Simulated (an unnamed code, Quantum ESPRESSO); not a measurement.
# SrO (Fm-3m): phonons by linear response

Wanted: phonon bands, density of states and zone-centre response of SrO (Fm-3m).

Calculated with Quantum ESPRESSO 7.5; DFT LDA, scalar-relativistic, plane waves, GBRV ultrasoft pseudopotentials.

The database entry behind the starting cell differs from later determinations by our own check (about 0.5 % short), so it need not match the best structure at ambient conditions.

## 1. The structure

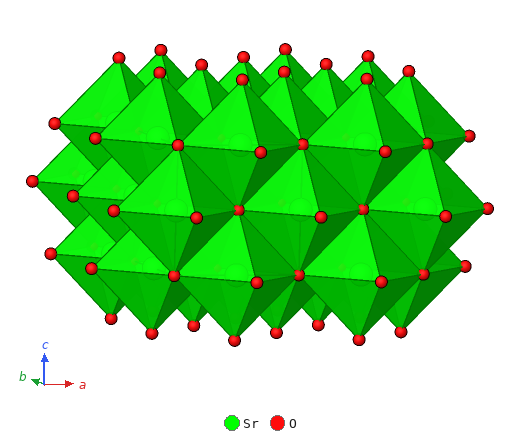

Start, viewed slightly off an axis; strontium green, oxygen red. 2×2×1 cells are drawn. This picture shows the conventional cell, with its axes. Some periodic images of atoms are drawn too.

## 2. A probe with smearing

A cheap run with smearing and empty bands tells whether the crystal has a gap, which decides between fixed occupations and smearing later on.

Input file probe.in:

```
&control
   calculation = 'scf'
   prefix = 'x'
   outdir = './tmp'
   pseudo_dir = './pseudo'
   tprnfor = .true.
   tstress = .true.
   verbosity = 'high'
/
&system
   ibrav = 2
   celldm(1) = 9.69920831
   nat = 2
   ntyp = 2
   ecutwfc = 45.0
   ecutrho = 270.0
   occupations = 'smearing'
   smearing = 'gaussian'
   degauss = 0.01
/
&electrons
   conv_thr = 1.0d-07
   mixing_beta = 0.7
   electron_maxstep = 100
/
ATOMIC_SPECIES
 Sr     87.6200  Sr.upf
 O      15.9990  O.upf
ATOMIC_POSITIONS crystal
 Sr     0.500000000   0.500000000   0.500000000
 O      0.000000000   0.000000000   0.000000000
K_POINTS automatic
 6 6 6 0 0 0
```

Run with:

```bash
> OMP_NUM_THREADS=1 mpirun -n 2 pw.x -nk 2 -in probe.in > probe.out
```

The log of the run:

```text
[banners, grids, parts of the stress and lines that vanish by symmetry left out]
Program PWSCF v.7.5
     bravais-lattice index     =            2
     lattice parameter (alat)  =       9.6992  a.u.
[...]
kinetic-energy cutoff     =      45.0000  Ry
     charge density cutoff     =     270.0000  Ry
     scf convergence threshold =      1.0E-07
[...]
Exchange-correlation= SLA  PZ   NOGX NOGC
                           (   1   1   0   0   0   0   0)
[...]
48 Sym. Ops., with inversion, found
[...]
(     0          1          0      )
                  (     0          0          1      )
[...]
(  0.0000000  1.0000000  0.0000000 )
                  (  0.0000000  0.0000000  1.0000000 )
[...]
(     1          0         -1      )
                  (     0          0         -1      )
[...]
(  0.0000000 -1.0000000  0.0000000 )
[...]
(     0          1         -1      )
                  (     0          1          0      )
[...]
( -1.0000000  0.0000000  0.0000000 )
                  (  0.0000000  1.0000000  0.0000000 )
[...]
number of k points=    16  Gaussian smearing, width (Ry)=  0.0100
[...]
End of self-consistent calculation
[...]
the Fermi energy is     8.7068 ev
!    total energy              =    -102.77397411 Ry
[...]
convergence has been achieved in  10 iterations
[...]
atom    1 type  1   force =     0.00000000    0.00000000   -0.00000000
     atom    2 type  2   force =    -0.00000000   -0.00000000    0.00000000
[...]
Total force =     0.000000     Total SCF correction =     0.000000
[...]
total   stress  (Ry/bohr**3)                   (kbar)     P=      -37.51
[...]
XML data file, charge density, pseudopotentials, collected wavefunctions

   JOB DONE.
```

Run time: 3.9 s. Hardware: 2 MPI ranks of AMD EPYC 9R14 (Zen 4), shared host.

This step gave:

* volume per atom: 16.90 Å³
* pressure: -3.751 GPa
* gap on the k-mesh: 3.159 eV

A gap of 3.2 eV opens on this mesh, so the crystal is taken as an insulator; the start stands at -3.8 GPa.

## 3. Relaxation

The relaxation runs at a cutoff a fifth above that of the response, since stress converges more slowly with the basis than frequencies do. Forces and stress are brought to rest with tight thresholds.

Input file relax.in:

```
&control
   calculation = 'vc-relax'
   prefix = 'x'
   outdir = './tmp'
   pseudo_dir = './pseudo'
   tprnfor = .true.
   tstress = .true.
   forc_conv_thr = 2.0d-05
   etot_conv_thr = 1.0d-07
   nstep = 40
/
&system
   ibrav = 2
   celldm(1) = 9.69920831
   nat = 2
   ntyp = 2
   ecutwfc = 54
   ecutrho = 324.0
   occupations = 'fixed'
   nbnd = 10
/
&electrons
   conv_thr = 1.0d-11
   mixing_beta = 0.7
   electron_maxstep = 100
/
&ions
/
&cell
   press_conv_thr = 0.2
/
ATOMIC_SPECIES
 Sr     87.6200  Sr.upf
 O      15.9990  O.upf
ATOMIC_POSITIONS crystal
 Sr     0.500000000   0.500000000   0.500000000
 O      0.000000000   0.000000000   0.000000000
K_POINTS automatic
 6 6 6 0 0 0
```

Run with:

```bash
> OMP_NUM_THREADS=1 mpirun -n 2 pw.x -nk 2 -in relax.in > relax.out
```

The log of the run:

```text
[banners, grids, parts of the stress and lines that vanish by symmetry left out]
[banner, memory and clock lines left out]
Program PWSCF v.7.5

[...]
kinetic-energy cutoff     =      54.0000  Ry
     charge density cutoff     =     324.0000  Ry
     scf convergence threshold =      1.0E-11
[...]
energy convergence thresh.=      1.0E-07
     force convergence thresh. =      2.0E-05
     press convergence thresh. =      2.0E-01
     Exchange-correlation= SLA  PZ   NOGX NOGC
                           (   1   1   0   0   0   0   0)
[...]
48 Sym. Ops., with inversion, found
[...]
number of k points=    16
[...]
End of self-consistent calculation
[...]
highest occupied, lowest unoccupied level (ev):     7.6921   10.8504
!    total energy              =    -102.77441944 Ry
[...]
convergence has been achieved in  20 iterations
[...]
atom    1 type  1   force =     0.00000000    0.00000000    0.00000000
     atom    2 type  2   force =    -0.00000000    0.00000000   -0.00000000
     Total force =     0.000000     Total SCF correction =     0.000000
[...]
total   stress  (Ry/bohr**3)                   (kbar)     P=      -38.13
[...]
number of bfgs steps    =   0
[...]
CELL_PARAMETERS (alat=  9.69920831)
[...]
ATOMIC_POSITIONS (crystal)
Sr               0.5000000000        0.5000000000        0.5000000000
O               -0.0000000000       -0.0000000000        0.0000000000
[...]
New effective cutoffs (rho, wfc):  328.21   54.70
[...]
End of self-consistent calculation
[...]
highest occupied, lowest unoccupied level (ev):     7.9125   11.0569
!    total energy              =    -102.77529161 Ry
[...]
convergence has been achieved in   7 iterations
[...]
atom    1 type  1   force =     0.00000000    0.00000000   -0.00000000
     atom    2 type  2   force =    -0.00000000   -0.00000000    0.00000000
     Total force =     0.000000     Total SCF correction =     0.000000
[...]
total   stress  (Ry/bohr**3)                   (kbar)     P=      -20.25
[...]
number of bfgs steps    =   1
[...]
CELL_PARAMETERS (alat=  9.69920831)
[...]
ATOMIC_POSITIONS (crystal)
Sr               0.5000000000        0.5000000000        0.5000000000
O                0.0000000000        0.0000000000       -0.0000000000
[...]
New effective cutoffs (rho, wfc):  332.98   55.50
[...]
End of self-consistent calculation
[...]
highest occupied, lowest unoccupied level (ev):     8.1626   11.2893
!    total energy              =    -102.77559565 Ry
[...]
convergence has been achieved in  11 iterations
[...]
atom    1 type  1   force =     0.00000000   -0.00000000   -0.00000000
     atom    2 type  2   force =     0.00000000   -0.00000000    0.00000000
     Total force =     0.000000     Total SCF correction =     0.000000
[...]
total   stress  (Ry/bohr**3)                   (kbar)     P=        1.58
[...]
number of bfgs steps    =   2
[...]
CELL_PARAMETERS (alat=  9.69920831)
[...]
ATOMIC_POSITIONS (crystal)
[...]
New effective cutoffs (rho, wfc):  332.63   55.44
[...]
End of self-consistent calculation
[...]
highest occupied, lowest unoccupied level (ev):     8.1445   11.2725
!    total energy              =    -102.77559741 Ry
[...]
convergence has been achieved in   7 iterations
[...]
atom    1 type  1   force =     0.00000000    0.00000000    0.00000000
     atom    2 type  2   force =     0.00000000    0.00000000   -0.00000000
     Total force =     0.000000     Total SCF correction =     0.000000
[...]
total   stress  (Ry/bohr**3)                   (kbar)     P=       -0.06
[...]
number of bfgs steps    =   3
[...]
small trust_radius: resetting bfgs history
[...]
CELL_PARAMETERS (alat=  9.69920831)
[...]
ATOMIC_POSITIONS (crystal)
[...]
New effective cutoffs (rho, wfc):  332.64   55.44
[...]
End of self-consistent calculation
[...]
highest occupied, lowest unoccupied level (ev):     8.1448   11.2728
!    total energy              =    -102.77559742 Ry
[...]
convergence has been achieved in   4 iterations
[...]
atom    1 type  1   force =    -0.00000000    0.00000000   -0.00000000
     atom    2 type  2   force =     0.00000000    0.00000000    0.00000000
     Total force =     0.000000     Total SCF correction =     0.000000
[...]
total   stress  (Ry/bohr**3)                   (kbar)     P=       -0.03
[...]
bfgs converged in   5 scf cycles and   4 bfgs steps
[...]
End of BFGS Geometry Optimization
     Final enthalpy           =    -102.7755974157 Ry
     File ./tmp/x.bfgs deleted, as requested
[...]
CELL_PARAMETERS (alat=  9.69920831)
[...]
ATOMIC_POSITIONS (crystal)
Sr               0.5000000000        0.5000000000        0.5000000000
O               -0.0000000000        0.0000000000       -0.0000000000
[...]
Final scf calculation at the relaxed structure.
[...]
kinetic-energy cutoff     =      54.0000  Ry
     charge density cutoff     =     324.0000  Ry
     scf convergence threshold =      1.0E-13
[...]
press convergence thresh. =      2.0E-01
     Exchange-correlation= SLA  PZ   NOGX NOGC
                           (   1   1   0   0   0   0   0)
[...]
48 Sym. Ops., with inversion, found
[...]
number of k points=    16
[...]
c_bands:  1 eigenvalues not converged
[...]
End of self-consistent calculation
[...]
highest occupied, lowest unoccupied level (ev):     8.1447   11.2728
!    total energy              =    -102.77553474 Ry
[...]
convergence has been achieved in  20 iterations
[...]
atom    1 type  1   force =     0.00000000   -0.00000000    0.00000000
     atom    2 type  2   force =    -0.00000000    0.00000000   -0.00000000
     Total force =     0.000000     Total SCF correction =     0.000000
[...]
total   stress  (Ry/bohr**3)                   (kbar)     P=       -0.17
[...]
XML data file, charge density, pseudopotentials, collected wavefunctions
```

Wall time 21 s (2 MPI ranks).

Step by step:

| step | energy less that of the first step (eV) | largest force (eV/Å) | pressure (GPa) | volume (Å³) |
| --- | --- | --- | --- | --- |
| 1 | 0.0000 | 0.0000 | -3.81 | 33.80 |
| 2 | -0.0119 | 0.0000 | -2.02 | 33.15 |
| 3 | -0.0160 | 0.0000 | 0.16 | 32.44 |
| 4 | -0.0160 | 0.0000 | -0.01 | 32.49 |
| 5 | -0.0160 | 0.0000 | 0.00 | 32.49 |
| 6 | -0.0152 | 0.0000 | -0.02 | 32.49 |

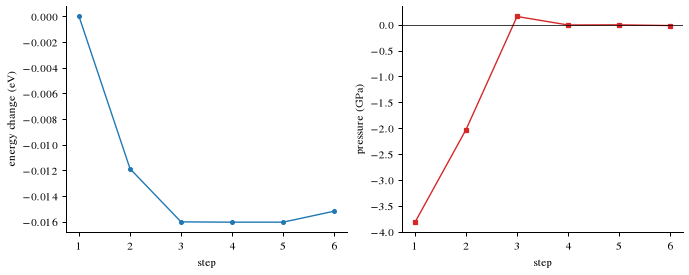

Energy and pressure along the relaxation.

| conventional cell, symmetrised | before | after | change |
| --- | --- | --- | --- |
| a (Å) | 5.133 | 5.065 | -1.3 % |
| b (Å) | 5.133 | 5.065 | -1.3 % |
| c (Å) | 5.133 | 5.065 | -1.3 % |
| volume (Å³/atom) | 16.90 | 16.25 | -3.9 % |

The relaxed structure:

```
Sr O
1.0
    -2.53264    0.00000    2.53264
     0.00000    2.53264    2.53264
    -2.53264    2.53264    0.00000
Sr O
1 1
Direct
  0.50000 0.50000 0.50000
  0.00000 0.00000 0.00000
```

The last row of the table of steps is pw.x's closing run on a basis chosen anew for the final cell, so its energy can jump.

Numbers from this step:

```
volume per atom   : 16.25 Å³
pressure          : -0.017 GPa
gap on the k-mesh : 3.128 eV
```

The volume changes by -3.9 % from the cell with which this run began.

## 4. Self-consistent run for the response

Perturbation theory inherits every error of the wavefunctions, so the threshold is set near the limit of the arithmetic. With a gap, occupations are fixed, which also allows the response to an electric field.

Input file scf.in:

```
&control
   calculation = 'scf'
   prefix = 'x'
   outdir = './tmp'
   pseudo_dir = './pseudo'
   tprnfor = .true.
   tstress = .true.
/
&system
   ibrav = 2
   celldm(1) = 9.57200639
   nat = 2
   ntyp = 2
   ecutwfc = 45.0
   ecutrho = 270.0
   occupations = 'fixed'
   nbnd = 10
/
&electrons
   conv_thr = 1.0d-12
   mixing_beta = 0.7
   electron_maxstep = 100
/
ATOMIC_SPECIES
 Sr     87.6200  Sr.upf
 O      15.9990  O.upf
ATOMIC_POSITIONS crystal
 Sr     0.500000000   0.500000000   0.500000000
 O      0.000000000   0.000000000   0.000000000
K_POINTS automatic
 8 8 8 0 0 0
```

Run with:

```bash
> OMP_NUM_THREADS=1 mpirun -n 2 pw.x -nk 2 -in scf.in > scf.out
```

The log of the run:

```text
[banners, grids, parts of the stress and lines that vanish by symmetry left out]
[banner, memory and clock lines left out]
Program PWSCF v.7.5

[...]
kinetic-energy cutoff     =      45.0000  Ry
     charge density cutoff     =     270.0000  Ry
     scf convergence threshold =      1.0E-12
[...]
Exchange-correlation= SLA  PZ   NOGX NOGC
                           (   1   1   0   0   0   0   0)
[...]
48 Sym. Ops., with inversion, found
[...]
number of k points=    29
[...]
End of self-consistent calculation
[...]
highest occupied, lowest unoccupied level (ev):     8.1445   11.2732
!    total energy              =    -102.77509937 Ry
[...]
convergence has been achieved in  29 iterations
[...]
atom    1 type  1   force =     0.00000000    0.00000000    0.00000000
     atom    2 type  2   force =    -0.00000000   -0.00000000    0.00000000
     Total force =     0.000000     Total SCF correction =     0.000000
[...]
total   stress  (Ry/bohr**3)                   (kbar)     P=        0.37
[...]
XML data file, charge density, pseudopotentials, collected wavefunctions
```

The job ended after 8.2 s (2 MPI ranks).

This step gave:

```yaml
pressure: 0.037 GPa
gap_on_the_k_mesh: 3.129 eV
```

The cell stands at 0.037 GPa, close enough for phonons.

(Part 1 of 4 ends here.)

[Host names and launcher messages were left out of these logs when they were recorded.]

[Logs are printed without paths, hosts, clocks, repeated set-up lines and the standing remarks that a program may print on its own settings, such as how far it seeks lower states.]

[Hosts, paths, dates, database ids (printed as entryN), source tags and the programs' standing remarks are cut or masked in the printed files.]
